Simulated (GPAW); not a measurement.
Two runs on PbS (Galena).

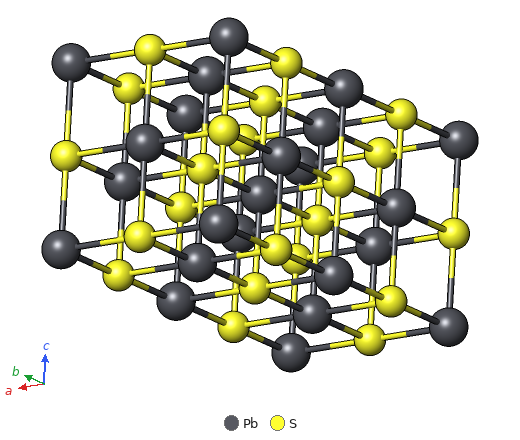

The structure (lead dark grey, sulfur yellow). 1×2×1 conventional cells are drawn. Some periodic images of atoms are drawn too.

The database entry behind the starting cell differs from later determinations by our own check (about 0.1 % short), so it need not match the best structure at ambient conditions.

```xyz
2
Lattice="0.0000 2.9657 2.9657 2.9657 0.0000 2.9657 2.9657 2.9657 0.0000" Properties=species:S:1:pos:R:3 pbc="T T T"
Pb    0.0000    0.0000    0.0000
S     2.9657    2.9657    2.9657
```

The cell and positions come from the Crystallography Open Database and are kept as given unless a step says otherwise. Spin-orbit coupling is left out unless a run names it.

The first (GPAW, G0W0 on PBE, PAW, 6×6×6 mesh, 274 bands, screening to 175 eV, Godby-Needs plasmon pole) moved the gap on the mesh from 0.31 eV to 0.46 eV.

Q: What gap does the second give (GPAW, G0W0 with rALDA vertex on PBE, PAW, 6×6×6 mesh, 127 bands, screening to 105 eV, Godby-Needs plasmon pole)?

0.47 eV, that is +0.01 eV from the first. 

These stock PAW sets were not made for GW.

In the G0W0 with rALDA vertex run levels were corrected at 2 k points alone, so a gap called «on the mesh» is the least over those, and an edge elsewhere would be missed.

Measured cost of this study's runs, whether or not they are used above (GPAW, PBE, PbS, 2 atoms, k-mesh 6×6×6, cutoff 450 eV), all on 4 MPI ranks of Arm Neoverse V1, shared host:

| run | bands | screening cutoff | frequencies | wall time |
| --- | --- | --- | --- | --- |
| states at fixed density | 284 | – | – | 13 s |
| GW | 274 | 175 eV | plasmon pole | 25 min |
| GW | 127 | 105 eV | plasmon pole | 4 min |

Each time is that of one step. Some steps read the files of earlier runs, which need not all be listed here.

[Paths, hosts, dates, memory and timing lines, banners, echoed tables and standing remarks are left out of the program output.]

[Logs are printed without paths, hosts, clocks, repeated set-up lines and the standing remarks that a program may print on its own settings, such as how far it seeks lower states.]

[Runs of the session that timed out or met a known fault of the program may be left out.]

[Hosts, paths, dates, database ids (printed as entryN), source tags and the programs' standing remarks are cut or masked in the printed files.]
